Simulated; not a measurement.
## Run report: FeB2, geometry relaxation (part 1 of 2)

FeB2 (P6/mmm, 3 atoms in the cell), computed with DFT LDA, scalar-relativistic, plane waves, PAW, no spin polarisation.

The structure derives from an entry of the Crystallography Open Database. It belongs to a series of runs on one base structure; here: relaxed at 6 GPa.

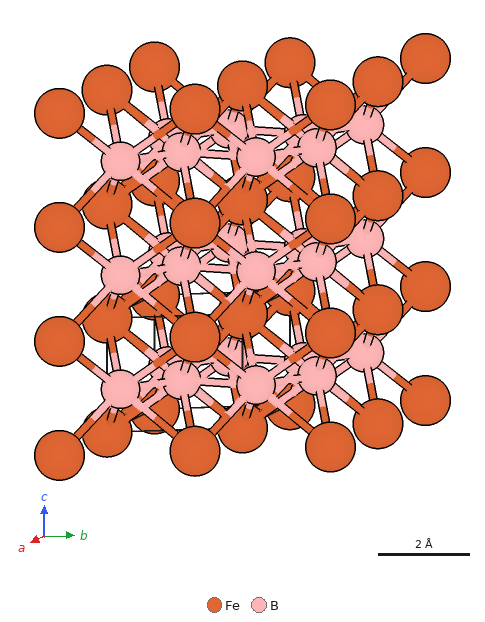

*The structure as given in the input (ball-and-stick view of the cell of the calculation, repeated 2 × 2 × 3, seen slightly off an axis). An atom can appear more than once, as a periodic image.*

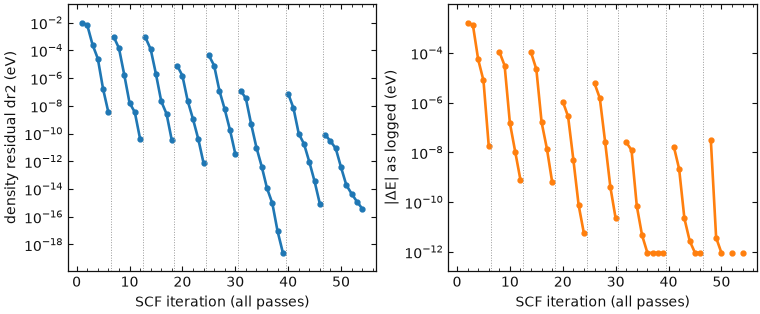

*Convergence of the self-consistent field: density residual dr2 and size of the energy change against the SCF iteration. The dotted lines part the SCF passes of the relaxation: geometry steps, rejected trials and re-solves on a re-selected basis.*

The 8 passes take 6 to 9 iterations each, 54 in all.

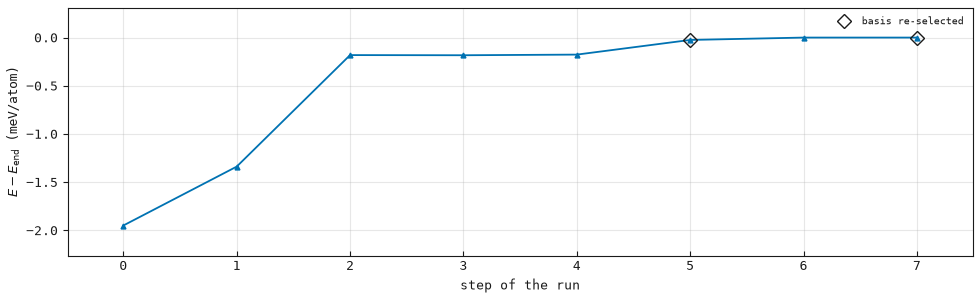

*Progress of the relaxation, step by step (the first geometry is step 0 here and step 1 in the log).*

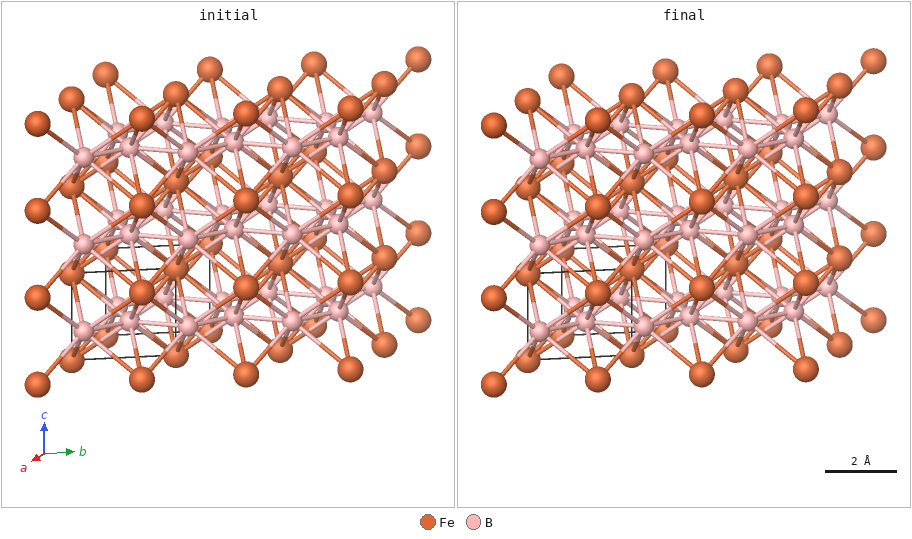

*Before (left) and after (right) the relaxation, at one scale (ball-and-stick view of the cell of the calculation, repeated 2 × 3 × 3, seen slightly off an axis).*

No atom moves by more than 0.005 Å relative to the cell. The volume changes by −1.2 %, with a = b 3.029 → 3.021 Å (−0.2 %), c 2.553 → 2.535 Å (−0.7 %). Among the contacts that change: Fe1–B2 2.165 → 2.156 Å, B2–B3 1.749 → 1.744 Å. The space group stays P6/mmm (No. 191). After 5 geometry steps the energy has risen by 1.9 meV per atom. With the target pressure of 6 GPa, the enthalpy E + pV changes by −1.0 meV per atom. All forces vanish by symmetry, so only the cell relaxes. The pressure goes from 2.00 to 6.00 GPa. The basis was re-selected once at an unchanged geometry, which shifts the energy a little without any move. The energy change given includes the shifts at the re-selections in mid-walk, which come without any move. A last SCF at the same geometry on a re-selected plane-wave basis shifts the energy by next to nothing (0.0 meV per atom). (Atoms are counted from 1 in the order of the input.)

These pictures come from the run below.

## Input file
```yaml
crystal:
  lattice:
    - [3.02855297, 0.0, 0.0]
    - [-1.514276485, 2.6228038087, 0.0]
    - [0.0, 0.0, 2.5531647469]
  atoms:
    - { symbol: Fe, position: [0.0, 0.0, 0.0] }
    - { symbol: B, position: [0.3333333333, 0.6666666667, 0.5] }
    - { symbol: B, position: [0.6666666667, 0.3333333333, 0.5] }
basis:
  ecutwfc: 420
kpoints:
  mp_grid: { grid: [18, 18, 16] }
hamiltonian:
  xc: lda
scf:
  occupations: { method: gaussian, width: 0.2 }
output:
  forces: true
  stress: true
  eigenvalues: true
relax:
  adjacent_minimum: "off"
  f_tol: 0.001
  max_steps: 60
  cell: { stress_tol: 0.02, p_target: 6.0 }
```

Command:
```bash
dft run input.yaml --threads 1 --pin off --max-ram 3072MiB --backend cpu --events-out ev --progress --plain --runs-dir out
```

## The program's output
```
Engine: dft, aarch64-unknown-linux-gnu
Pseudopotentials: kind: paw
Pseudopotential: Fe, paw, valence charge 16, recommended cutoff 420 eV (normal), Fe.paw
Pseudopotential: B, paw, valence charge 3, recommended cutoff 420 eV (normal), B.paw
Functional definition: SPW92
  exchange = slater_x
  correlation = pw_c
Crystal: 3 atoms, lattice volume = 20.281 Å³
Basis set: ecut = 420 eV, 393 PW (Γ)
Bands: 15, of which v1, the nominal top of the filled ones, is band 11 counted from 1 (10 counted from 0)
Symmetry: 24 space group operations
Space group: P6/mmm (ITA 191), of the structure as read, at distance tolerance 2.7e-5 Å
k-points: 333 of 5184
Non-local potential: Fe, projectors of the file, l = 0: 3, l = 1: 2, l = 2: 3, l = 3: 1
Non-local potential: B, projectors of the file, l = 0: 2, l = 1: 2, l = 2: 1
PAW form: soft (Blöchl's): semilocal exchange-correlation on the pseudo side does not see the compensation charge
PAW frozen core: Fe, regenerated for the run's functional, and the local potential with it (the file was generated under x = pbe(κ = 0.804, μ = 0.2195149727645171), c = pbe(β = 0.06672455060314922))
PAW frozen core: B, regenerated for the run's functional, and the local potential with it (the file was generated under x = pbe(κ = 0.804, μ = 0.2195149727645171), c = pbe(β = 0.06672455060314922))
PAW one-centre angular grid: Fe, 590 points (default); XC on 64 Gauss nodes
PAW one-centre angular grid: B, 110 points (default); XC on 64 Gauss nodes
Initial density: superposition of atomic densities (neutral atoms: chi_scale 0, normalization atom), corrected by the library's trained network
Initial wavefunctions: pseudopotential atomic-orbital guess
Functional: x = slater, c = lda
SCF iter   1: F=—  HF=-4719.985422 eV  |F-HF|=—  |Δ(HF+E_count)|=         —  Δρ=1.16e-2  dr2=1.01e-2  ethr=1.77e-3  ⟨swp⟩=4.2  Hψ=21742  notcnv=0
preconditioner: auto → none  [metal: Δε(μ)=0.004 eV  Ē_g=9.175 eV  σ=0.200 eV  W_gap=0.01  n_scr=8 (ndim 8)  ℏωp=30.9 eV  f_vac=0.000  D(μ)=2.08/eV (n_scr^D=26)  sad-step TF]
SCF iter   2: F=—  HF=-4719.983746 eV  |F-HF|=—  |Δ(HF+E_count)|=   1.68e-3  Δρ=6.84e-3  dr2=6.76e-3  ethr=4.58e-5  ⟨swp⟩=1.0  Hψ=7712  notcnv=0
SCF iter   3: F=—  HF=-4719.982392 eV  |F-HF|=—  |Δ(HF+E_count)|=   1.35e-3  Δρ=1.12e-3  dr2=2.64e-4  ethr=3.07e-5  ⟨swp⟩=1.1  Hψ=5020  notcnv=0
SCF iter   4: F=—  HF=-4719.982337 eV  |F-HF|=—  |Δ(HF+E_count)|=   5.52e-5  Δρ=4.46e-4  dr2=2.57e-5  ethr=1.20e-6  ⟨swp⟩=2.4  Hψ=8772  notcnv=0
SCF iter   5: F=—  HF=-4719.982329 eV  |F-HF|=—  |Δ(HF+E_count)|=   7.84e-6  Δρ=4.96e-5  dr2=1.64e-7  ethr=1.17e-7  ⟨swp⟩=2.4  Hψ=7214  notcnv=0
SCF iter   6: F=-4719.982329 eV  HF=-4719.982329 eV  |F-HF|=2.55e-11  |Δ(HF+E_count)|=   1.78e-8  Δρ=8.77e-6  dr2=3.42e-9  ethr=4.55e-10  ⟨swp⟩=5.0  Hψ=21914  notcnv=0
SCF 1 converged in 6 iterations: F = -4719.982329 eV  dr2 = 3.42e-9
  greatest PAW one-centre occupation: 1.002 electrons in one spin orbital (limit 2), on the Fe atom at site 0 (counted from 0), in its partial waves of l = 1
relax step   1: F+E_penalty+E_count = -4719.98232888 eV  Δ(F+E_penalty+E_count) = +0.000e0 eV  max|allowed force component| = 4.934e-17 eV/Å  Δτ_max = 0.0000 Å  P = +2.000 GPa  Ω = 20.281 Å³  (6 SCF iters, dr2 threshold 1.00e-7 eV, accepted)
Crystal: 3 atoms, lattice volume = 20.168 Å³
Initial density: handed on by an earlier stage of this run
Initial wavefunctions: those handed on with the density
iter 1 solved again at ethr=4.45e-6 eV; its pass at ethr=3.10e-3 eV (dr2=9.80e-4 eV) is discarded
SCF iter   1: F=—  HF=-4719.980640 eV  |F-HF|=—  |Δ(HF+E_count)|=         —  Δρ=2.22e-3  dr2=9.70e-4  ethr=4.45e-6  ⟨swp⟩=1.5  Hψ=25738  notcnv=0
preconditioner: auto → none  [metal: Δε(μ)=0.007 eV  Ē_g=9.221 eV  σ=0.200 eV  W_gap=0.02  n_scr=8 (ndim 8)  ℏωp=30.9 eV  f_vac=0.000  D(μ)=2.09/eV (n_scr^D=26)]
SCF iter   2: F=—  HF=-4719.980527 eV  |F-HF|=—  |Δ(HF+E_count)|=   1.13e-4  Δρ=8.06e-4  dr2=1.45e-4  ethr=4.41e-6  ⟨swp⟩=1.0  Hψ=4995  notcnv=0
SCF iter   3: F=—  HF=-4719.980496 eV  |F-HF|=—  |Δ(HF+E_count)|=   3.13e-5  Δρ=9.92e-5  dr2=1.76e-6  ethr=6.58e-7  ⟨swp⟩=1.1  Hψ=5045  notcnv=0
iter 4 did not close the SCF: its close was put off for the readings that it lacked (scf_convergence_deferred on its scf_iter line)
SCF iter   4: F=-4719.980496 eV  HF=-4719.980496 eV  |F-HF|=6.85e-9  |Δ(HF+E_count)|=   1.51e-7  Δρ=1.91e-5  dr2=1.66e-8  ethr=8.02e-9  ⟨swp⟩=2.5  Hψ=6881  notcnv=0
iter 5 did not close the SCF: its close was put off for the readings that it lacked (scf_convergence_deferred on its scf_iter line)
SCF iter   5: F=-4719.980496 eV  HF=-4719.980496 eV  |F-HF|=2.91e-9  |Δ(HF+E_count)|=   1.07e-8  Δρ=5.26e-6  dr2=3.46e-9  ethr=7.56e-11  ⟨swp⟩=2.4  Hψ=8083  notcnv=0
SCF iter   6: F=-4719.980496 eV  HF=-4719.980496 eV  |F-HF|=2.82e-11  |Δ(HF+E_count)|=  7.66e-10  Δρ=7.76e-7  dr2=4.08e-11  ethr=1.57e-11  ⟨swp⟩=1.9  Hψ=15158  notcnv=0
SCF 2 converged in 6 iterations: F = -4719.980496 eV  dr2 = 4.08e-11
relax step   2: F+E_penalty+E_count = -4719.98049576 eV  Δ(F+E_penalty+E_count) = +1.833e-3 eV  max|allowed force component| = 4.934e-16 eV/Å  Δτ_max = 0.0000 Å  P = +3.959 GPa  Ω = 20.168 Å³  energy of the carried Pulay correction = +2.398e-4 eV  (6 SCF iters, dr2 threshold 3.00e-7 eV, accepted)
Crystal: 3 atoms, lattice volume = 20.048 Å³
iter 1 solved again at ethr=4.02e-6 eV; its pass at ethr=3.10e-3 eV (dr2=8.85e-4 eV) is discarded
SCF iter   1: F=—  HF=-4719.977154 eV  |F-HF|=—  |Δ(HF+E_count)|=         —  Δρ=2.17e-3  dr2=8.74e-4  ethr=4.02e-6  ⟨swp⟩=2.3  Hψ=28048  notcnv=0
preconditioner: auto → none  [metal: Δε(μ)=0.008 eV  Ē_g=9.269 eV  σ=0.200 eV  W_gap=0.02  n_scr=8 (ndim 8)  ℏωp=31.0 eV  f_vac=0.000  D(μ)=2.06/eV (n_scr^D=26)]
SCF iter   2: F=—  HF=-4719.977048 eV  |F-HF|=—  |Δ(HF+E_count)|=   1.05e-4  Δρ=7.51e-4  dr2=1.21e-4  ethr=3.97e-6  ⟨swp⟩=1.0  Hψ=5000  notcnv=0
SCF iter   3: F=—  HF=-4719.977026 eV  |F-HF|=—  |Δ(HF+E_count)|=   2.22e-5  Δρ=1.05e-4  dr2=1.95e-6  ethr=5.52e-7  ⟨swp⟩=1.1  Hψ=5124  notcnv=0
iter 4 did not close the SCF: its close was put off for the readings that it lacked (scf_convergence_deferred on its scf_iter line)
SCF iter   4: F=-4719.977026 eV  HF=-4719.977026 eV  |F-HF|=1.21e-8  |Δ(HF+E_count)|=   1.60e-7  Δρ=2.07e-5  dr2=2.10e-8  ethr=8.87e-9  ⟨swp⟩=2.4  Hψ=6917  notcnv=0
iter 5 did not close the SCF: its close was put off for the readings that it lacked (scf_convergence_deferred on its scf_iter line)
SCF iter   5: F=-4719.977026 eV  HF=-4719.977026 eV  |F-HF|=1.88e-9  |Δ(HF+E_count)|=   1.40e-8  Δρ=4.06e-6  dr2=2.65e-9  ethr=9.55e-11  ⟨swp⟩=2.2  Hψ=7899  notcnv=0
SCF iter   6: F=-4719.977026 eV  HF=-4719.977026 eV  |F-HF|=2.00e-11  |Δ(HF+E_count)|=  6.20e-10  Δρ=6.77e-7  dr2=3.20e-11  ethr=1.20e-11  ⟨swp⟩=1.9  Hψ=14434  notcnv=0
SCF 3 converged in 6 iterations: F = -4719.977026 eV  dr2 = 3.20e-11
  greatest PAW one-centre occupation: 1.003 electrons in one spin orbital (limit 2), on the Fe atom at site 0 (counted from 0), in its partial waves of l = 1
relax step   3: F+E_penalty+E_count = -4719.97702572 eV  Δ(F+E_penalty+E_count) = +3.470e-3 eV  max|allowed force component| = 5.798e-16 eV/Å  Δτ_max = 0.0000 Å  P = +6.080 GPa  Ω = 20.048 Å³  energy of the carried Pulay correction = +4.955e-4 eV  (6 SCF iters, dr2 threshold 3.00e-7 eV, accepted)
iter 1 solved again at ethr=3.63e-8 eV; its pass at ethr=3.10e-3 eV (dr2=7.98e-6 eV) is discarded
SCF iter   1: F=—  HF=-4719.977033 eV  |F-HF|=—  |Δ(HF+E_count)|=         —  Δρ=2.10e-4  dr2=8.06e-6  ethr=3.63e-8  ⟨swp⟩=2.1  Hψ=28724  notcnv=0
preconditioner: auto → none  [metal: Δε(μ)=0.002 eV  Ē_g=9.270 eV  σ=0.200 eV  W_gap=0.01  n_scr=8 (ndim 8)  ℏωp=31.0 eV  f_vac=0.000  D(μ)=2.05/eV (n_scr^D=26)]
SCF iter   2: F=—  HF=-4719.977032 eV  |F-HF|=—  |Δ(HF+E_count)|=   1.11e-6  Δρ=8.97e-5  dr2=1.49e-6  ethr=3.63e-8  ⟨swp⟩=1.0  Hψ=4995  notcnv=0
iter 3 did not close the SCF: its close was put off for the readings that it lacked (scf_convergence_deferred on its scf_iter line)
SCF iter   3: F=-4719.977031 eV  HF=-4719.977031 eV  |F-HF|=2.30e-8  |Δ(HF+E_count)|=   2.82e-7  Δρ=1.20e-5  dr2=2.29e-8  ethr=6.79e-9  ⟨swp⟩=1.0  Hψ=5000  notcnv=0
iter 4 did not close the SCF: its close was put off for the readings that it lacked (scf_convergence_deferred on its scf_iter line)
SCF iter   4: F=-4719.977031 eV  HF=-4719.977031 eV  |F-HF|=8.53e-10  |Δ(HF+E_count)|=   5.09e-9  Δρ=2.61e-6  dr2=1.12e-9  ethr=1.04e-10  ⟨swp⟩=2.5  Hψ=7555  notcnv=0
iter 5 did not close the SCF: its close was put off for the readings that it lacked (scf_convergence_deferred on its scf_iter line)
SCF iter   5: F=-4719.977031 eV  HF=-4719.977031 eV  |F-HF|=3.37e-11  |Δ(HF+E_count)|=  7.46e-11  Δρ=6.26e-7  dr2=4.06e-11  ethr=5.10e-12  ⟨swp⟩=1.8  Hψ=5559  notcnv=0
SCF iter   6: F=-4719.977031 eV  HF=-4719.977031 eV  |F-HF|=0.00e0  |Δ(HF+E_count)|=  5.46e-12  Δρ=9.37e-8  dr2=7.43e-13  ethr=1.00e-12  ⟨swp⟩=1.1  Hψ=11351  notcnv=0
SCF 4 converged in 6 iterations: F = -4719.977031 eV  dr2 = 7.43e-13
relax step   4: F+E_penalty+E_count = -4719.97703126 eV  Δ(F+E_penalty+E_count) = -5.539e-6 eV  max|allowed force component| = 5.243e-17 eV/Å  Δτ_max = 0.0000 Å  P = +6.054 GPa  Ω = 20.048 Å³  energy of the carried Pulay correction = +4.935e-4 eV  (6 SCF iters, dr2 threshold 1.05e-7 eV, accepted)
Crystal: 3 atoms, lattice volume = 20.047 Å³
iter 1 solved again at ethr=1.95e-7 eV; its pass at ethr=3.10e-3 eV (dr2=4.30e-5 eV) is discarded
SCF iter   1: F=—  HF=-4719.977019 eV  |F-HF|=—  |Δ(HF+E_count)|=         —  Δρ=4.88e-4  dr2=4.35e-5  ethr=1.95e-7  ⟨swp⟩=2.1  Hψ=28732  notcnv=0
preconditioner: auto → none  [metal: Δε(μ)=0.001 eV  Ē_g=9.269 eV  σ=0.200 eV  W_gap=0.00  n_scr=8 (ndim 8)  ℏωp=31.0 eV  f_vac=0.000  D(μ)=2.04/eV (n_scr^D=26)]
SCF iter   2: F=—  HF=-4719.977013 eV  |F-HF|=—  |Δ(HF+E_count)|=   6.03e-6  Δρ=2.09e-4  dr2=8.07e-6  ethr=1.95e-7  ⟨swp⟩=1.0  Hψ=4995  notcnv=0
SCF iter   3: F=—  HF=-4719.977011 eV  |F-HF|=—  |Δ(HF+E_count)|=   1.53e-6  Δρ=2.76e-5  dr2=1.22e-7  ethr=3.67e-8  ⟨swp⟩=1.0  Hψ=4998  notcnv=0
iter 4 did not close the SCF: its close was put off for the readings that it lacked (scf_convergence_deferred on its scf_iter line)
SCF iter   4: F=-4719.977011 eV  HF=-4719.977011 eV  |F-HF|=4.26e-9  |Δ(HF+E_count)|=   2.70e-8  Δρ=5.90e-6  dr2=5.69e-9  ethr=5.52e-10  ⟨swp⟩=2.5  Hψ=7596  notcnv=0
iter 5 did not close the SCF: its close was put off for the readings that it lacked (scf_convergence_deferred on its scf_iter line)
SCF iter   5: F=-4719.977011 eV  HF=-4719.977011 eV  |F-HF|=1.56e-10  |Δ(HF+E_count)|=  3.98e-10  Δρ=1.37e-6  dr2=1.80e-10  ethr=2.59e-11  ⟨swp⟩=1.8  Hψ=5576  notcnv=0
SCF iter   6: F=-4719.977011 eV  HF=-4719.977011 eV  |F-HF|=1.82e-12  |Δ(HF+E_count)|=  2.18e-11  Δρ=2.04e-7  dr2=3.49e-12  ethr=1.00e-12  ⟨swp⟩=1.2  Hψ=12255  notcnv=0
SCF 5 converged in 6 iterations: F = -4719.977011 eV  dr2 = 3.49e-12
```

Run time: the LDA cell relaxation behind this (3 atoms in its input) took 89 s of wall time on one thread of Arm Neoverse N1, with a peak memory of 0.39 GiB. The host was shared, so the time is rough. The program was a development build.
